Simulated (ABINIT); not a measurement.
## Run report: BeNi, hubbard response calculation (part 1 of 3)

The run: hubbard response calculation of BeNi (2 atoms in the cell). Method and program: Kohn-Sham DFT of a periodic cell, LDA, DFT+U, JTH PAW LDA v2.0, spin-polarised (ABINIT 10.8.3).

The structure derives from a Materials Project entry.

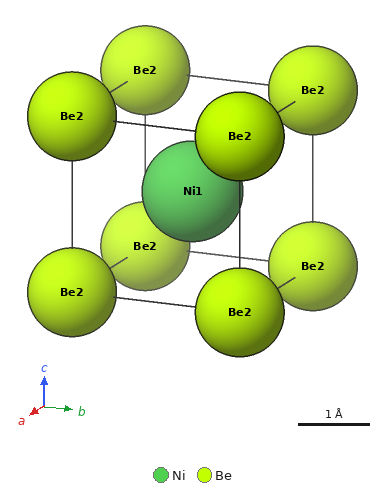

The input geometry (spheres-only view of the cell of the calculation, seen slightly off an axis; atoms are numbered from 1 in the order of the input). An atom can appear more than once, as a periodic image.

Input
```
# Datasets
ndtset 2

# Pseudopotentials
pp_dirpath "./"
pseudos "Ni.LDA_PW-JTH.xml, Be.LDA_PW-JTH.xml"

# Structure
acell 3*1.0
rprim
     4.8887207096     0.0000000000     0.0000000000
     0.0000000000     4.8887207096     0.0000000000
     0.0000000000     0.0000000000     4.8887207096
ntypat 2
znucl 28 4
natom 2
typat 1 2
xred
            1/2            1/2            1/2
            0.0            0.0            0.0

# Plane-wave basis
ecut 41.0
pawecutdg 63.0

# k points
kptopt 2
ngkpt 5 5 5
nshiftk 1
shiftk 0.0 0.0 0.0

# Exchange and correlation
ixc 7

# Bands and occupations
nband 16
occopt 3
tsmear 0.1 eV

# Spin
nsppol 2
spinat
     0.0000000000     0.0000000000     1.0000000000
     0.0000000000     0.0000000000     0.0000000000
nsym 1

# DFT+U
usepawu 1
lpawu 2 -1
upawu 2.0 0.0 eV
jpawu 0.0 0.0 eV
dmatpuopt 3

# SCF cycle
nstep 120
tolvrs 1.0e-9

# Output
prteig 0
prtebands 0
prtden 0
prtwf 0

# Linear response
irdwfk 1
macro_uj 4
pawujat 1
pawujv1 -0.1 eV
pawujv2 0.1 eV
```

File gs.abi
```
# Pseudopotentials
pp_dirpath "./"
pseudos "Ni.LDA_PW-JTH.xml, Be.LDA_PW-JTH.xml"

# Structure
acell 3*1.0
rprim
     4.8887207096     0.0000000000     0.0000000000
     0.0000000000     4.8887207096     0.0000000000
     0.0000000000     0.0000000000     4.8887207096
ntypat 2
znucl 28 4
natom 2
typat 1 2
xred
            1/2            1/2            1/2
            0.0            0.0            0.0

# Plane-wave basis
ecut 41.0
pawecutdg 63.0

# k points
kptopt 2
ngkpt 5 5 5
nshiftk 1
shiftk 0.0 0.0 0.0

# Exchange and correlation
ixc 7

# Bands and occupations
nband 16
occopt 3
tsmear 0.1 eV

# Spin
nsppol 2
spinat
     0.0000000000     0.0000000000     1.0000000000
     0.0000000000     0.0000000000     0.0000000000
nsym 1

# DFT+U
usepawu 1
lpawu 2 -1
upawu 2.0 0.0 eV
jpawu 0.0 0.0 eV
dmatpuopt 3

# SCF cycle
nstep 120
tolvrs 1.0e-9

# Output
prteig 0
prtebands 0
prtden 0
```

Hardware: 1 thread of Arm Neoverse V2, 112 GiB of memory available, shared host.

Command:
```bash
abinit gs.abi > log 2>&1
ln -s gso_WFK runi_DS1_WFK
ln -s gso_WFK runi_DS2_WFK
abinit run.abi > log 2>&1
lruj runo_DS1_LRUJ.nc runo_DS2_LRUJ.nc > lruj.log 2>&1
```

Log
```
.Version 10.8.3 of ABINIT
 DATASET    1 : space group P1 (#  1); Bravais aP (primitive triclinic)
================================================================================
 Values of the parameters that define the memory need for DATASET  1.
     intxc =       0    ionmov =       0      iscf =      17    lmnmax =      18
     lnmax =       6     mgfft =      30  mpssoang =       3    mqgrid =    3001
     natom =       2  nloc_mem =       2    nspden =       2   nspinor =       1
    nsppol =       2      nsym =       1    n1xccc =       1    ntypat =       2
    occopt =       3   xclevel =       1
       mpw =        1475          nfft =       27000          nkpt =          63
 PAW method is used; the additional fine FFT grid is defined by:
   mgfftf=        36    nfftf =     46656
================================================================================
================================================================================

 DATASET    2 : space group P1 (#  1); Bravais aP (primitive triclinic)
================================================================================
 Values of the parameters that define the memory need for DATASET  2.
     intxc =       0    ionmov =       0      iscf =      17    lmnmax =      18
     lnmax =       6     mgfft =      30  mpssoang =       3    mqgrid =    3001
     natom =       2  nloc_mem =       2    nspden =       2   nspinor =       1
    nsppol =       2      nsym =       1    n1xccc =       1    ntypat =       2
    occopt =       3   xclevel =       1
       mpw =        1475          nfft =       27000          nkpt =          63
 PAW method is used; the additional fine FFT grid is defined by:
   mgfftf=        36    nfftf =     46656
================================================================================
================================================================================

--------------------------------------------------------------------------------
------------- Echo of variables that govern the present computation ------------
--------------------------------------------------------------------------------
 -outvars: echo values of preprocessed input variables --------
            acell      1.0000000000E+00  1.0000000000E+00  1.0000000000E+00 Bohr
              amu      5.86900000E+01  9.01218200E+00
         atvshift1      -0.00367   -0.00367   -0.00367   -0.00367   -0.00367
                         0.00367    0.00367    0.00367    0.00367    0.00367
                         0.00000    0.00000    0.00000    0.00000    0.00000
                         0.00000    0.00000    0.00000    0.00000    0.00000
         atvshift2       0.00367    0.00367    0.00367    0.00367    0.00367
                        -0.00367   -0.00367   -0.00367   -0.00367   -0.00367
                         0.00000    0.00000    0.00000    0.00000    0.00000
                         0.00000    0.00000    0.00000    0.00000    0.00000
           diemix      4.50000000E-01
        dmatpuopt           3
             ecut      4.10000000E+01 Hartree
           irdwfk           1
                       outvar_i_n : Printing only first  50 k-points.
              ixc           7
           jdtset        1    2
                       outvar_i_n : Printing only first  50 k-points.
           kptopt           2
         kptrlatt        5    0    0      0    5    0      0    0    5
          kptrlen      2.44436035E+01
            lpawu           2      -1
         macro_uj        4
            natom           2
            nband          16
        natvshift        5
           ndtset           2
            ngfft          30      30      30
          ngfftdg          36      36      36
             nkpt          63
           nspden           2
           nsppol           2
            nstep         120
             nsym           1
           ntypat           2
                       prtocc : prtvol=0, do not print more k-points.
                       1.000000  1.000000  1.000000  1.000000  1.000000  1.000000
                       1.000000  1.000000  1.000000  1.000000  1.000000  0.000000
                       0.000000  0.000000  0.000000  0.000000
                       1.000000  1.000000  1.000000  1.000000  1.000000  1.000000
                       1.000000  1.000000  1.000000  1.000000  1.000000  0.000000
                       0.000000  0.000000  0.000000  0.000000
                       1.000000  1.000000  1.000000  1.000000  1.000000  1.000000
                       1.000000  1.000000  1.000000  1.000000  1.000000  0.000000
                       0.000000  0.000000  0.000000  0.000000
                       1.000000  1.000000  1.000000  1.000000  1.000000  1.000000
                       1.000000  1.000000  1.000000  1.000000  1.000000  0.000000
                       0.000000  0.000000  0.000000  0.000000
                       1.000000  1.000000  1.000000  1.000000  1.000000  1.000000
                       1.000000  1.000000  1.000000  1.000000  1.000000  0.000000
                       0.000000  0.000000  0.000000  0.000000
                       1.000000  1.000000  1.000000  1.000000  1.000000  1.000000
                       1.000000  1.000000  1.000000  1.000000  1.000000  0.000000
                       0.000000  0.000000  0.000000  0.000000
                       1.000000  1.000000  1.000000  1.000000  1.000000  1.000000
                       1.000000  1.000000  1.000000  1.000000  1.000000  0.000000
                       0.000000  0.000000  0.000000  0.000000
                       1.000000  1.000000  1.000000  1.000000  1.000000  1.000000
                       1.000000  1.000000  1.000000  1.000000  1.000000  0.000000
                       0.000000  0.000000  0.000000  0.000000
                       1.000000  1.000000  1.000000  1.000000  1.000000  1.000000
                       1.000000  1.000000  1.000000  1.000000  1.000000  0.000000
                       0.000000  0.000000  0.000000  0.000000
                       1.000000  1.000000  1.000000  1.000000  1.000000  1.000000
                       1.000000  1.000000  1.000000  1.000000  1.000000  0.000000
                       0.000000  0.000000  0.000000  0.000000
                       1.000000  1.000000  1.000000  1.000000  1.000000  1.000000
                       1.000000  1.000000  1.000000  1.000000  1.000000  0.000000
                       0.000000  0.000000  0.000000  0.000000
                       1.000000  1.000000  1.000000  1.000000  1.000000  1.000000
                       1.000000  1.000000  1.000000  1.000000  1.000000  0.000000
                       0.000000  0.000000  0.000000  0.000000
                       1.000000  1.000000  1.000000  1.000000  1.000000  1.000000
                       1.000000  1.000000  1.000000  1.000000  1.000000  0.000000
                       0.000000  0.000000  0.000000  0.000000
                       1.000000  1.000000  1.000000  1.000000  1.000000  1.000000
                       1.000000  1.000000  1.000000  1.000000  1.000000  0.000000
                       0.000000  0.000000  0.000000  0.000000
                       1.000000  1.000000  1.000000  1.000000  1.000000  1.000000
                       1.000000  1.000000  1.000000  1.000000  1.000000  0.000000
                       0.000000  0.000000  0.000000  0.000000
                       1.000000  1.000000  1.000000  1.000000  1.000000  1.000000
                       1.000000  1.000000  1.000000  1.000000  1.000000  0.000000
                       0.000000  0.000000  0.000000  0.000000
                       1.000000  1.000000  1.000000  1.000000  1.000000  1.000000
                       1.000000  1.000000  1.000000  1.000000  1.000000  0.000000
                       0.000000  0.000000  0.000000  0.000000
                       1.000000  1.000000  1.000000  1.000000  1.000000  1.000000
                       1.000000  1.000000  1.000000  1.000000  1.000000  0.000000
                       0.000000  0.000000  0.000000  0.000000
                       1.000000  1.000000  1.000000  1.000000  1.000000  1.000000
                       1.000000  1.000000  1.000000  1.000000  1.000000  0.000000
                       0.000000  0.000000  0.000000  0.000000
                       1.000000  1.000000  1.000000  1.000000  1.000000  1.000000
                       1.000000  1.000000  1.000000  1.000000  1.000000  0.000000
                       0.000000  0.000000  0.000000  0.000000
                       1.000000  1.000000  1.000000  1.000000  1.000000  1.000000
                       1.000000  1.000000  1.000000  1.000000  1.000000  0.000000
                       0.000000  0.000000  0.000000  0.000000
                       1.000000  1.000000  1.000000  1.000000  1.000000  1.000000
                       1.000000  1.000000  1.000000  1.000000  1.000000  0.000000
                       0.000000  0.000000  0.000000  0.000000
                       1.000000  1.000000  1.000000  1.000000  1.000000  1.000000
                       1.000000  1.000000  1.000000  1.000000  1.000000  0.000000
                       0.000000  0.000000  0.000000  0.000000
                       1.000000  1.000000  1.000000  1.000000  1.000000  1.000000
                       1.000000  1.000000  1.000000  1.000000  1.000000  0.000000
                       0.000000  0.000000  0.000000  0.000000
                       1.000000  1.000000  1.000000  1.000000  1.000000  1.000000
                       1.000000  1.000000  1.000000  1.000000  1.000000  0.000000
                       0.000000  0.000000  0.000000  0.000000
                       1.000000  1.000000  1.000000  1.000000  1.000000  1.000000
                       1.000000  1.000000  1.000000  1.000000  1.000000  0.000000
                       0.000000  0.000000  0.000000  0.000000
                       1.000000  1.000000  1.000000  1.000000  1.000000  1.000000
                       1.000000  1.000000  1.000000  1.000000  1.000000  0.000000
                       0.000000  0.000000  0.000000  0.000000
                       1.000000  1.000000  1.000000  1.000000  1.000000  1.000000
                       1.000000  1.000000  1.000000  1.000000  1.000000  0.000000
                       0.000000  0.000000  0.000000  0.000000
                       1.000000  1.000000  1.000000  1.000000  1.000000  1.000000
                       1.000000  1.000000  1.000000  1.000000  1.000000  0.000000
                       0.000000  0.000000  0.000000  0.000000
                       1.000000  1.000000  1.000000  1.000000  1.000000  1.000000
                       1.000000  1.000000  1.000000  1.000000  1.000000  0.000000
                       0.000000  0.000000  0.000000  0.000000
                       1.000000  1.000000  1.000000  1.000000  1.000000  1.000000
                       1.000000  1.000000  1.000000  1.000000  1.000000  0.000000
                       0.000000  0.000000  0.000000  0.000000
                       1.000000  1.000000  1.000000  1.000000  1.000000  1.000000
                       1.000000  1.000000  1.000000  1.000000  1.000000  0.000000
                       0.000000  0.000000  0.000000  0.000000
                       1.000000  1.000000  1.000000  1.000000  1.000000  1.000000
                       1.000000  1.000000  1.000000  1.000000  1.000000  0.000000
                       0.000000  0.000000  0.000000  0.000000
                       1.000000  1.000000  1.000000  1.000000  1.000000  1.000000
                       1.000000  1.000000  1.000000  1.000000  1.000000  0.000000
                       0.000000  0.000000  0.000000  0.000000
                       1.000000  1.000000  1.000000  1.000000  1.000000  1.000000
                       1.000000  1.000000  1.000000  1.000000  1.000000  0.000000
                       0.000000  0.000000  0.000000  0.000000
                       1.000000  1.000000  1.000000  1.000000  1.000000  1.000000
                       1.000000  1.000000  1.000000  1.000000  1.000000  0.000000
                       0.000000  0.000000  0.000000  0.000000
                       1.000000  1.000000  1.000000  1.000000  1.000000  1.000000
                       1.000000  1.000000  1.000000  1.000000  1.000000  0.000000
                       0.000000  0.000000  0.000000  0.000000
                       1.000000  1.000000  1.000000  1.000000  1.000000  1.000000
                       1.000000  1.000000  1.000000  1.000000  1.000000  0.000000
                       0.000000  0.000000  0.000000  0.000000
                       1.000000  1.000000  1.000000  1.000000  1.000000  1.000000
                       1.000000  1.000000  1.000000  1.000000  1.000000  0.000000
                       0.000000  0.000000  0.000000  0.000000
                       1.000000  1.000000  1.000000  1.000000  1.000000  1.000000
                       1.000000  1.000000  1.000000  1.000000  1.000000  0.000000
                       0.000000  0.000000  0.000000  0.000000
                       1.000000  1.000000  1.000000  1.000000  1.000000  1.000000
                       1.000000  1.000000  1.000000  1.000000  1.000000  0.000000
                       0.000000  0.000000  0.000000  0.000000
                       1.000000  1.000000  1.000000  1.000000  1.000000  1.000000
                       1.000000  1.000000  1.000000  1.000000  1.000000  0.000000
                       0.000000  0.000000  0.000000  0.000000
                       1.000000  1.000000  1.000000  1.000000  1.000000  1.000000
                       1.000000  1.000000  1.000000  1.000000  1.000000  0.000000
                       0.000000  0.000000  0.000000  0.000000
                       1.000000  1.000000  1.000000  1.000000  1.000000  1.000000
                       1.000000  1.000000  1.000000  1.000000  1.000000  0.000000
                       0.000000  0.000000  0.000000  0.000000
                       1.000000  1.000000  1.000000  1.000000  1.000000  1.000000
                       1.000000  1.000000  1.000000  1.000000  1.000000  0.000000
                       0.000000  0.000000  0.000000  0.000000
```

Run time: the ABINIT run behind this (2 atoms in its input) took 3.3 min on one thread of Arm Neoverse V2. The machine was shared, so the time is rough.
